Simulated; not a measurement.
**Single-point calculation, with input and output: LiAg**

The run: single-point calculation of LiAg (Pm-3m, 2 atoms in the cell). Method and program: DFT, LDA, plane waves, PAW, no spin polarisation.

The structure derives from an entry of the Crystallography Open Database.

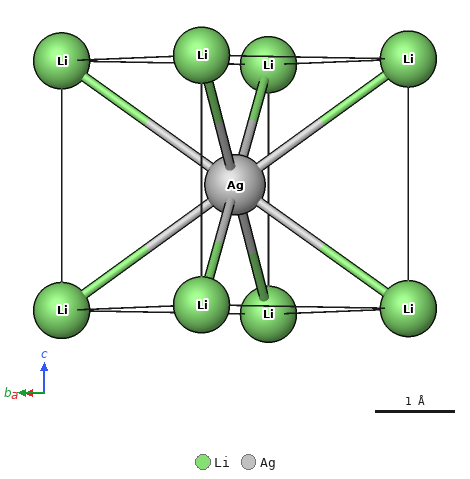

*The structure as given in the input (ball-and-stick view of the cell of the calculation, seen at an oblique angle). An atom can appear more than once, as a periodic image.*

Near neighbours in the periodic cell (some may lie outside the picture): Li has 8 Ag at 2.74 Å; Ag has 8 Li at 2.74 Å.

## Key numbers

| quantity | value |
| --- | --- |
| outcome | converged |
| space group (tolerance 0.01 Å) | Pm-3m (221) |
| electrons treated | 22 |
| free energy | −7660.1708 eV |
| Fermi energy | 9.975 eV |
| pressure | −5.50 GPa |
| largest force (length of the vector) | under 0.001 eV/Å |
| hardware | 4 threads of Intel Xeon (Granite Rapids), 32 GiB of memory available, shared host |
| peak memory | 0.36 GiB |

Settings chosen away from the usual ones: hamiltonian.xc = "lda". The cell is under a tension of 5.5 GPa at this level, so it is not at its equilibrium volume.

## The input
```yaml
crystal:
  lattice:
    - [3.1680014072, 0.0, 0.0]
    - [0.0, 3.1680014072, 0.0]
    - [0.0, 0.0, 3.1680014072]
  atoms:
    - { symbol: Li, position: [0.0, 0.0, 0.0] }
    - { symbol: Ag, position: [0.5, 0.5, 0.5] }
basis:
  ecutwfc: 420
  ecutrho_ratio: 4
kpoints:
  mp_grid: { grid: [10, 10, 10] }
hamiltonian:
  xc: lda
scf:
  occupations: { method: gaussian, width: 0.05 }
output:
  forces: true
  stress: true
```

Command:
```bash
dft run input.yaml --threads 4 --pin off --max-ram 9216MiB --backend cpu --events-out ev --progress --plain --runs-dir out
```

## Log
```
Engine: dft, x86_64-unknown-linux-gnu
Pseudopotentials: kind: paw
Pseudopotential: Li, paw, valence charge 3, recommended cutoff 420 eV (normal), Li.paw
Pseudopotential: Ag, paw, valence charge 19, recommended cutoff 420 eV (normal), Ag.paw
Functional definition: SPW92
  exchange = slater_x
  correlation = pw_c
Crystal: 2 atoms, lattice volume = 31.795 Å³
Basis set: ecut = 420 eV, 619 PW (Γ)
Bands: 15, of which v1, the nominal top of the filled ones, is band 11 counted from 1 (10 counted from 0)
Symmetry: 48 space group operations
Space group: Pm-3m (ITA 221), of the structure as read, at distance tolerance 3.2e-5 Å
k-points: 56 of 1000
Non-local potential: Li, projectors of the file, l = 0: 3, l = 1: 2, l = 2: 1
Non-local potential: Ag, projectors of the file, l = 0: 3, l = 1: 2, l = 2: 2, l = 3: 1
PAW form: soft (Blöchl's): semilocal exchange-correlation on the pseudo side does not see the compensation charge
PAW frozen core: Ag, regenerated for the run's functional, and the local potential with it (the file was generated under x = pbe(κ = 0.804, μ = 0.2195149727645171), c = pbe(β = 0.06672455060314922))
PAW one-centre angular grid: Li, 110 points (default); XC on 64 Gauss nodes
PAW one-centre angular grid: Ag, 590 points (default); XC on 64 Gauss nodes
Initial density: superposition of atomic densities (neutral atoms: chi_scale 0, normalization atom), corrected by the library's trained network
Initial wavefunctions: pseudopotential atomic-orbital guess
Functional: x = slater, c = lda
SCF iter   1: F=—  HF=-7660.181591 eV  |F-HF|=—  |Δ(HF+E_count)|=         —  Δρ=9.50e-3  dr2=2.22e-2  ethr=1.77e-3  ⟨swp⟩=5.0  Hψ=3846  notcnv=0
preconditioner: auto → none  [metal: Δε(μ)=0.016 eV  Ē_g=10.660 eV  σ=0.050 eV  W_gap=0.17  n_scr=6 (ndim 8)  ℏωp=22.8 eV  f_vac=0.000  D(μ)=0.59/eV (n_scr^D=0)  sad-step TF]
SCF iter   2: F=—  HF=-7660.171825 eV  |F-HF|=—  |Δ(HF+E_count)|=   9.77e-3  Δρ=3.08e-3  dr2=9.47e-4  ethr=1.01e-4  ⟨swp⟩=2.0  Hψ=1890  notcnv=0  defer=8
SCF iter   3: F=—  HF=-7660.170858 eV  |F-HF|=—  |Δ(HF+E_count)|=   9.67e-4  Δρ=1.18e-3  dr2=3.54e-4  ethr=4.30e-6  ⟨swp⟩=2.0  Hψ=1086  notcnv=0  defer=8
SCF iter   4: F=—  HF=-7660.170756 eV  |F-HF|=—  |Δ(HF+E_count)|=   1.02e-4  Δρ=3.39e-4  dr2=2.28e-5  ethr=1.61e-6  ⟨swp⟩=2.0  Hψ=1202  notcnv=0  defer=8
SCF iter   5: F=—  HF=-7660.170759 eV  |F-HF|=—  |Δ(HF+E_count)|=   2.84e-6  Δρ=7.93e-5  dr2=1.64e-6  ethr=1.04e-7  ⟨swp⟩=2.9  Hψ=1560  notcnv=0  defer=8
SCF iter   6: F=-7660.170759 eV  HF=-7660.170759 eV  |F-HF|=1.76e-10  |Δ(HF+E_count)|=   1.19e-7  Δρ=4.22e-6  dr2=3.12e-9  ethr=4.55e-10  ⟨swp⟩=2.8  Hψ=3365  notcnv=0
SCF 1 converged in 6 iterations: F = -7660.170759 eV  dr2 = 3.12e-9
  greatest PAW one-centre occupation: 1.002 electrons in one spin orbital (limit 2), on the Ag atom at site 1 (counted from 0), in its partial waves of l = 0
SCF converged after 6 iterations
Free energy (F): -7660.170759 eV
Harris-Foulkes:  -7660.170759 eV  (|F-HF|=1.76e-10)
Internal energy: -7660.170011 eV  (E = F + TS)
E sigma→0 (E₀):  -7660.170385 eV
Entropy (-TS):   -0.000749 eV (-0.374 meV/atom)
Fermi energy:    9.975344 eV
--- Per-component energies (eV) ---
  E_band       = -438.489524
  E_kinetic    = 549.695855
  E_local      = -3006.023216  (includes V_loc(G=0)·N_el)
  E_nonlocal   = 52.884356
  E_hartree    = 1318.999278
  E_xc         = -194.103784
  E_vxc        = -248.182873  (∫ρ·V_xc dr)
  E_paw        = -3788.729016  (= ΣΔE_a)
  E_vpaw       = -424.858819  (= ΣTr[D̂ρ^β])
  E_aug_tail   = 0.000263  (compensation charges beyond the density's cutoff)
  E_ewald      = -2593.618556
  E_core_change = 0.724807  (= ΣΔE_core)
  E_smearing   = -0.000749  (= −TS)
  E_closure    = -0.000000  (closes the sum)
  Σ components = -7660.170759   (vs F -7660.170759, Δ=0.00e0)
--- Forces (eV/Å), atoms counted from 1 ---
  atom   1  Li    -0.00000000    -0.00000000     0.00000000
  atom   2  Ag     0.00000000    -0.00000000     0.00000000
  max |Σ_I F_I| component: 8.34e-29 eV/Å
--- Stress (GPa, compression-positive) ---
       -5.495938       0.000000       0.000000
       -0.000000      -5.495938       0.000000
        0.000000       0.000000      -5.495938
  P = ⅓ Tr σ = -5.4959 GPa (-54.959 kbar)
```

The run behind this (2 atoms in its input) needed 0.38 s of wall time on 4 threads of Intel Xeon 6975P-C (Granite Rapids). The machine was shared, and the program was a development build.
